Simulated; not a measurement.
# Run report: C2F4O, molecular dynamics

C2F4O, computed with RKS BLYP-d3bjatm/def2-SVP.

The geometry comes from this level: PBE0-D4/def2-TZVP.

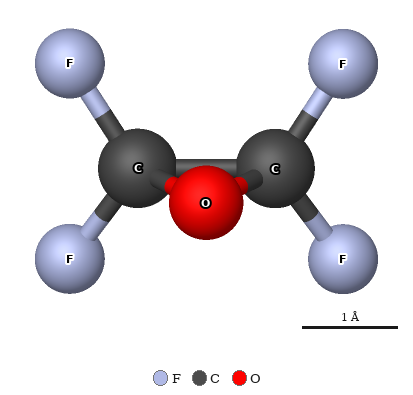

The structure as given in the input (ball-and-stick view, seen at a tilt). Bond lengths as drawn: C–C 1.45 Å, C–F 1.32 Å and C–O 1.39 Å.

### Results in brief

| quantity | value |
| --- | --- |
| outcome | finished |
| mean temperature over the second half | 178 K |
| trajectory | 20 steps, 10 fs |
| ensemble | nvt_langevin |
| temperature in the input | 300 K |
| time step | 0.5 fs |
| potential energy (last step) | −14973.9392 eV |
| mean-field energy (last step) | −14973.7232 eV |
| dispersion energy (last step) | −0.2160 eV |
| SCF solution under orbital rotations (last step) | stable |
| largest force (length of the vector) (last step) | 2.019 eV/Å |
| dipole moment (last step) | 0.94 D |
| hardware | 4 threads of Intel Xeon, 15 GiB of memory available, shared host |
| wall time | 10 s (CPU time 36 s) |
| peak memory | 0.43 GiB |

### Remarks

So short a trajectory is not equilibrated. The logged temperature at the start can lie below the typed one, since it is counted over all degrees of freedom. The temperature stays far from the 300 K of the thermostat over the second half: the run isn't equilibrated.

### Input
```yaml
crystal:
  periodic: [false, false, false]
  atoms:
    - {symbol: F, position_ang: [-0.308058, -1.170472, 1.357953]}
    - {symbol: C, position_ang: [-0.119923, -0.707212, 0.138730]}
    - {symbol: F, position_ang: [-0.611672, -1.552368, -0.744673]}
    - {symbol: O, position_ang: [1.144563, -0.197788, -0.136382]}
    - {symbol: C, position_ang: [0.080193, 0.697284, -0.145254]}
    - {symbol: F, position_ang: [0.089851, 1.622257, 0.793280]}
    - {symbol: F, position_ang: [-0.213754, 1.240398, -1.309353]}
basis:
  gaussian: {orbitals: def2-SVP}
hamiltonian: {xc: {name: BLYP}, dispersion: d3bjatm}
md: {timestep: 0.5 fs, n_steps: 20, ensemble: nvt_langevin, temperature: 300, initial_velocities: maxwell_boltzmann, friction: 0.01, seed: 266}
```

Command:
```bash
dft run in.yaml --threads 4 --pin off --events-out ev --progress --plain --max-ram 10444MiB
```

### Output
```
Functional definition: BLYP
  name "BLYP"
  cite "Becke, Phys. Rev. A 38, 3098 (1988) doi:10.1103/PhysRevA.38.3098"
  cite "Lee, Yang & Parr, Phys. Rev. B 37, 785 (1988) doi:10.1103/PhysRevB.37.785"
  parameter beta = 0.0042
  parameter a = 0.04918
  parameter b = 0.132
  parameter c = 0.2533
  parameter d = 0.349
  exchange = b88_x(beta = beta)
  correlation = lyp_c(a = a, b = b, c = c, d = d)
1051 factors; their error is unknown
mean field evaluation 1: about -14969.6509 eV, gradient 5.3e1 eV
mean field evaluation 2: about -14958.3311 eV, gradient 9.7e1 eV
mean field evaluation 4: about -14973.7990 eV, gradient 5.5e0 eV
mean field evaluation 8: about -14973.8473 eV, gradient 1.7e-1 eV
mean field evaluation 16: about -14973.7661 eV, gradient 1.3e-4 eV
mean field -14973.76606910 eV, -550.2757534561 hartree, gradient 2.2e-5 eV, S^2 0.000000; 0 other end points of the search recorded, 0 dependent functions left out
the calculation of the forces begins
reference -14973.76624307 eV, -550.2757598493 hartree; 28, 28 occupied and 70, 70 virtual orbitals, 1051 factors
md step     0: t =     0.00 fs  T =   257.1 K  F+E_penalty+E_count = -14973.98361169 eV  E_kin = 0.232668 eV  (29 SCF iters)
these checks for a lower state are left out or cut short: starts, cluster_reference, orbital_swaps, neighbouring_geometries, increment
1051 factors; their error is unknown
mean field -14973.76433158 eV, -550.2756896036 hartree, gradient 2.1e-5 eV, S^2 0.000000; 0 other end points of the search recorded, 0 dependent functions left out
[... from here on the field's lines of each further geometry are left out, up to the last ...]
md step     1: t =     0.50 fs  T =   261.9 K  F+E_penalty+E_count = -14973.98188836 eV  E_kin = 0.236987 eV  (30 SCF iters)
md step     2: t =     1.00 fs  T =   257.7 K  F+E_penalty+E_count = -14973.97792695 eV  E_kin = 0.233178 eV  (30 SCF iters)
md step     3: t =     1.50 fs  T =   247.6 K  F+E_penalty+E_count = -14973.97200323 eV  E_kin = 0.224047 eV  (30 SCF iters)
md step     4: t =     2.00 fs  T =   249.7 K  F+E_penalty+E_count = -14973.96442080 eV  E_kin = 0.225917 eV  (31 SCF iters)
md step     5: t =     2.50 fs  T =   243.6 K  F+E_penalty+E_count = -14973.95622410 eV  E_kin = 0.220382 eV  (31 SCF iters)
md step     6: t =     3.00 fs  T =   228.3 K  F+E_penalty+E_count = -14973.94735474 eV  E_kin = 0.206586 eV  (31 SCF iters)
md step     7: t =     3.50 fs  T =   229.8 K  F+E_penalty+E_count = -14973.93730030 eV  E_kin = 0.207891 eV  (31 SCF iters)
md step     8: t =     4.00 fs  T =   204.2 K  F+E_penalty+E_count = -14973.92811386 eV  E_kin = 0.184801 eV  (31 SCF iters)
md step     9: t =     4.50 fs  T =   183.7 K  F+E_penalty+E_count = -14973.92139934 eV  E_kin = 0.166182 eV  (30 SCF iters)
md step    10: t =     5.00 fs  T =   184.3 K  F+E_penalty+E_count = -14973.91656957 eV  E_kin = 0.166800 eV  (31 SCF iters)
md step    11: t =     5.50 fs  T =   179.7 K  F+E_penalty+E_count = -14973.91376034 eV  E_kin = 0.162633 eV  (31 SCF iters)
md step    12: t =     6.00 fs  T =   166.1 K  F+E_penalty+E_count = -14973.91274787 eV  E_kin = 0.150314 eV  (31 SCF iters)
md step    13: t =     6.50 fs  T =   173.1 K  F+E_penalty+E_count = -14973.91312636 eV  E_kin = 0.156656 eV  (31 SCF iters)
md step    14: t =     7.00 fs  T =   176.5 K  F+E_penalty+E_count = -14973.91518129 eV  E_kin = 0.159714 eV  (31 SCF iters)
md step    15: t =     7.50 fs  T =   181.1 K  F+E_penalty+E_count = -14973.91903160 eV  E_kin = 0.163902 eV  (32 SCF iters)
md step    16: t =     8.00 fs  T =   168.2 K  F+E_penalty+E_count = -14973.92342568 eV  E_kin = 0.152149 eV  (32 SCF iters)
md step    17: t =     8.50 fs  T =   164.4 K  F+E_penalty+E_count = -14973.92707753 eV  E_kin = 0.148761 eV  (32 SCF iters)
md step    18: t =     9.00 fs  T =   178.4 K  F+E_penalty+E_count = -14973.93098619 eV  E_kin = 0.161420 eV  (30 SCF iters)
md step    19: t =     9.50 fs  T =   191.4 K  F+E_penalty+E_count = -14973.93539056 eV  E_kin = 0.173183 eV  (31 SCF iters)
the calculation of the forces begins
reference -14973.72315440 eV, -550.2741763703 hartree; 28, 28 occupied and 70, 70 virtual orbitals, 1051 factors
1051 factors; their error is unknown
mean field evaluation 192: about -14973.8051 eV, gradient 1.1e-1 eV
mean field -14973.72297990 eV, -550.2741699572 hartree, gradient 3.1e-5 eV, S^2 0.000000; 1 other end points of the search recorded, 0 dependent functions left out
the calculation of the forces begins
reference -14973.72315440 eV, -550.2741763703 hartree; 28, 28 occupied and 70, 70 virtual orbitals, 1051 factors
md step    20: t =    10.00 fs  T =   191.1 K  F+E_penalty+E_count = -14973.93897672 eV  E_kin = 0.172869 eV  (30 SCF iters)
```

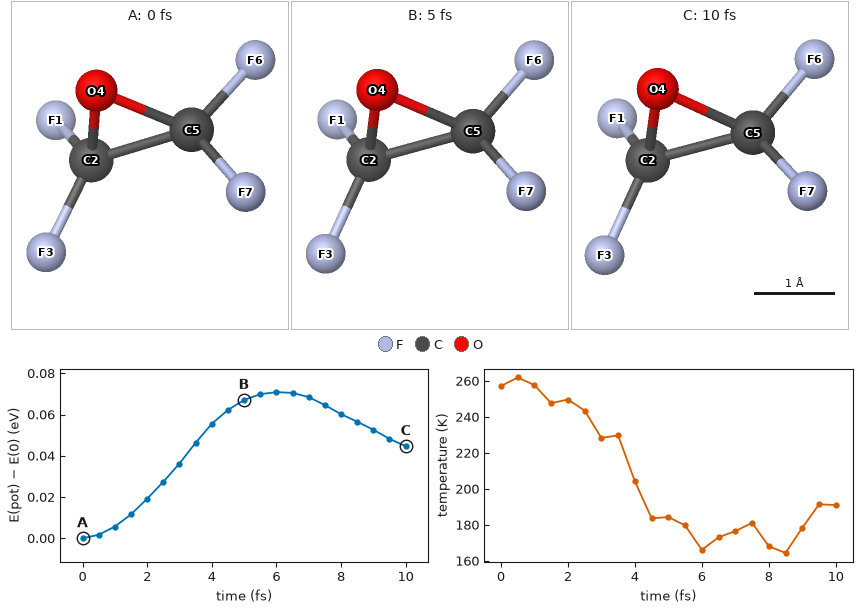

Frames of the molecular dynamics (ball-and-stick, seen at a tilt) above the curves, on which the letters mark them. The trajectory kept here has 21 frames over 10 fs. The temperature starts at 257 K, ranges from 164 to 262 K and averages 178 K over the second half. The potential energy ends 0.045 eV above its first value. After an unweighted best fit of the last frame on the first, the root-mean-square displacement is 0.05 Å.

```
Total energy: -14973.93915123 eV, -550.2821141070 hartree
Atom 0 at    -0.326435    -1.156339     1.389294 Å, force     0.102244    -0.434718    -0.207547 eV/Å
Atom 1 at    -0.108618    -0.743801     0.133224 Å, force     0.288341     1.276294    -0.293124 eV/Å
Atom 2 at    -0.632324    -1.567146    -0.781683 Å, force     0.143427    -0.243869     0.289887 eV/Å
Atom 3 at     1.188358    -0.168926    -0.159515 Å, force    -1.143722    -0.831942     0.391130 eV/Å
Atom 4 at     0.030983     0.699788    -0.130262 Å, force     1.735004    -0.362440    -0.965953 eV/Å
Atom 5 at     0.111804     1.613376     0.813538 Å, force    -0.497621     0.651896     0.818174 eV/Å
Atom 6 at    -0.175489     1.285442    -1.319801 Å, force    -0.627673    -0.055221    -0.032567 eV/Å
Dipole moment:    -0.190816    -0.016335     0.044971 e Å
```

### Trajectory as extended XYZ (Å, eV, eV/Å), 13 of the 21 frames kept, from step=0 to step=20
```
7
Properties=species:S:1:pos:R:3:forces:R:3 step=0 time_fs=0.0 energy=-14973.98361 temperature=257.1
F    -0.3081   -1.1705    1.3580   -0.1817  -0.4030   1.1602
C    -0.1199   -0.7072    0.1387   -0.3332   0.0062   0.0471
F    -0.6117   -1.5524   -0.7447   -0.4724  -0.7687  -0.8530
O     1.1446   -0.1978   -0.1364    1.6047  -0.2657  -0.1835
C     0.0802    0.6973   -0.1453   -0.3195   0.1020   0.0277
F     0.0899    1.6223    0.7933   -0.0036   0.8475   0.9073
F    -0.2138    1.2404   -1.3094   -0.2943   0.4819  -1.1058
7
Properties=species:S:1:pos:R:3:forces:R:3 step=2 time_fs=1.0 energy=-14973.97793 temperature=257.7
F    -0.3098   -1.1665    1.3568   -0.2043  -0.6225   1.4674
C    -0.1187   -0.7153    0.1443   -0.1848   0.5793  -0.5125
F    -0.6134   -1.5520   -0.7485   -0.4310  -0.7795  -0.7335
O     1.1469   -0.1946   -0.1398    1.3145  -0.3367  -0.0623
C     0.0725    0.6984   -0.1404   -0.0752  -0.3524  -0.2297
F     0.0916    1.6178    0.7932   -0.0480   1.0538   1.1312
F    -0.2087    1.2438   -1.3080   -0.3712   0.4579  -1.0605
7
Properties=species:S:1:pos:R:3:forces:R:3 step=3 time_fs=1.5 energy=-14973.97200 temperature=247.6
F    -0.3104   -1.1646    1.3567   -0.2168  -0.7214   1.6025
C    -0.1182   -0.7190    0.1469   -0.1004   0.8349  -0.7811
F    -0.6143   -1.5520   -0.7504   -0.4051  -0.7698  -0.6628
O     1.1487   -0.1929   -0.1414    1.1369  -0.3654  -0.0007
C     0.0683    0.6993   -0.1378    0.0644  -0.5715  -0.3803
F     0.0926    1.6161    0.7933   -0.0722   1.1546   1.2404
F    -0.2063    1.2458   -1.3076   -0.4067   0.4385  -1.0180
7
Properties=species:S:1:pos:R:3:forces:R:3 step=5 time_fs=2.5 energy=-14973.95622 temperature=243.6
F    -0.3118   -1.1611    1.3575   -0.2316  -0.8733   1.7801
C    -0.1172   -0.7250    0.1512    0.0512   1.2348  -1.2266
F    -0.6167   -1.5525   -0.7541   -0.3395  -0.7229  -0.5061
O     1.1528   -0.1890   -0.1442    0.7637  -0.4323   0.1153
C     0.0598    0.7012   -0.1328    0.3543  -0.9323  -0.7062
F     0.0950    1.6131    0.7936   -0.1268   1.3406   1.4370
F    -0.2013    1.2501   -1.3080   -0.4713   0.3854  -0.8934
7
Properties=species:S:1:pos:R:3:forces:R:3 step=7 time_fs=3.5 energy=-14973.93730 temperature=229.8
F    -0.3133   -1.1577    1.3596   -0.2357  -0.9710   1.8488
C    -0.1163   -0.7302    0.1542    0.2035   1.5462  -1.5400
F    -0.6189   -1.5537   -0.7573   -0.2765  -0.6695  -0.3590
O     1.1580   -0.1857   -0.1470    0.3684  -0.4899   0.2238
C     0.0518    0.7031   -0.1285    0.6485  -1.2277  -1.0154
F     0.0975    1.6106    0.7943   -0.1807   1.4859   1.5881
F    -0.1959    1.2544   -1.3094   -0.5274   0.3260  -0.7462
7
Properties=species:S:1:pos:R:3:forces:R:3 step=8 time_fs=4.0 energy=-14973.92811 temperature=204.2
F    -0.3140   -1.1563    1.3611   -0.2311  -0.9975   1.8323
C    -0.1157   -0.7325    0.1551    0.2703   1.6619  -1.6351
F    -0.6197   -1.5542   -0.7589   -0.2457  -0.6427  -0.2895
O     1.1610   -0.1838   -0.1482    0.1769  -0.5206   0.2727
C     0.0480    0.7038   -0.1266    0.7910  -1.3308  -1.1488
F     0.0987    1.6096    0.7949   -0.2083   1.5344   1.6404
F    -0.1934    1.2566   -1.3101   -0.5531   0.2953  -0.6721
7
Properties=species:S:1:pos:R:3:forces:R:3 step=10 time_fs=5.0 energy=-14973.91657 temperature=184.3
F    -0.3151   -1.1540    1.3646   -0.2102  -1.0041   1.6982
C    -0.1143   -0.7359    0.1553    0.3673   1.7756  -1.6905
F    -0.6213   -1.5554   -0.7625   -0.1805  -0.5772  -0.1551
O     1.1671   -0.1805   -0.1502   -0.1694  -0.5773   0.3491
C     0.0420    0.7044   -0.1234    1.0468  -1.3900  -1.3441
F     0.1011    1.6088    0.7970   -0.2616   1.5445   1.6650
F    -0.1888    1.2611   -1.3114   -0.5925   0.2285  -0.5226
7
Properties=species:S:1:pos:R:3:forces:R:3 step=12 time_fs=6.0 energy=-14973.91275 temperature=166.1
F    -0.3163   -1.1528    1.3687   -0.1730  -0.9472   1.4371
C    -0.1132   -0.7383    0.1535    0.4506   1.8052  -1.5632
F    -0.6226   -1.5569   -0.7656   -0.1271  -0.5242  -0.0588
O     1.1735   -0.1774   -0.1518   -0.4999  -0.6245   0.3954
C     0.0366    0.7049   -0.1220    1.2922  -1.3427  -1.4161
F     0.1037    1.6090    0.7999   -0.3197   1.4670   1.5998
F    -0.1850    1.2662   -1.3127   -0.6230   0.1664  -0.3942
7
Properties=species:S:1:pos:R:3:forces:R:3 step=13 time_fs=6.5 energy=-14973.91313 temperature=173.1
F    -0.3171   -1.1526    1.3710   -0.1472  -0.9006   1.2644
C    -0.1127   -0.7394    0.1517    0.4761   1.7878  -1.4416
F    -0.6234   -1.5579   -0.7672   -0.1020  -0.4998  -0.0186
O     1.1762   -0.1760   -0.1529   -0.6436  -0.6504   0.4111
C     0.0343    0.7047   -0.1219    1.4009  -1.2724  -1.4249
F     0.1050    1.6093    0.8013   -0.3490   1.4013   1.5425
F    -0.1834    1.2687   -1.3136   -0.6352   0.1341  -0.3329
7
Properties=species:S:1:pos:R:3:forces:R:3 step=15 time_fs=7.5 energy=-14973.91903 temperature=181.1
F    -0.3192   -1.1531    1.3758   -0.0808  -0.7739   0.8518
C    -0.1116   -0.7411    0.1466    0.4847   1.6973  -1.1141
F    -0.6254   -1.5604   -0.7708   -0.0455  -0.4436   0.0542
O     1.1812   -0.1735   -0.1552   -0.8802  -0.7017   0.4242
C     0.0310    0.7041   -0.1231    1.5719  -1.0764  -1.3730
F     0.1074    1.6103    0.8040   -0.4026   1.2256   1.3822
F    -0.1806    1.2739   -1.3156   -0.6474   0.0727  -0.2254
7
Properties=species:S:1:pos:R:3:forces:R:3 step=17 time_fs=8.5 energy=-14973.92708 temperature=164.4
F    -0.3220   -1.1542    1.3809   -0.0093  -0.6371   0.4317
C    -0.1104   -0.7420    0.1417    0.4339   1.5307  -0.8030
F    -0.6278   -1.5633   -0.7750    0.0288  -0.3558   0.1543
O     1.1850   -0.1716   -0.1572   -1.0406  -0.7486   0.4236
C     0.0297    0.7030   -0.1252    1.6791  -0.8304  -1.2688
F     0.1096    1.6113    0.8072   -0.4459   1.0277   1.1922
F    -0.1784    1.2790   -1.3175   -0.6460   0.0135  -0.1300
7
Properties=species:S:1:pos:R:3:forces:R:3 step=18 time_fs=9.0 energy=-14973.93099 temperature=178.4
F    -0.3234   -1.1549    1.3835    0.0279  -0.5720   0.2231
C    -0.1096   -0.7427    0.1390    0.3889   1.4517  -0.6420
F    -0.6293   -1.5646   -0.7772    0.0689  -0.3158   0.2025
O     1.1864   -0.1706   -0.1581   -1.0875  -0.7776   0.4169
C     0.0297    0.7021   -0.1266    1.7083  -0.6890  -1.1919
F     0.1103    1.6119    0.8090   -0.4642   0.9152   1.0841
F    -0.1774    1.2812   -1.3183   -0.6423  -0.0125  -0.0928
7
Properties=species:S:1:pos:R:3:forces:R:3 step=20 time_fs=10.0 energy=-14973.93898 temperature=191.1
F    -0.3264   -1.1563    1.3893    0.1022  -0.4347  -0.2075
C    -0.1086   -0.7438    0.1332    0.2883   1.2763  -0.2931
F    -0.6323   -1.5671   -0.7817    0.1434  -0.2439   0.2899
O     1.1884   -0.1689   -0.1595   -1.1437  -0.8319   0.3911
C     0.0310    0.6998   -0.1303    1.7350  -0.3624  -0.9660
F     0.1118    1.6134    0.8135   -0.4976   0.6519   0.8182
F    -0.1755    1.2854   -1.3198   -0.6277  -0.0552  -0.0326
```
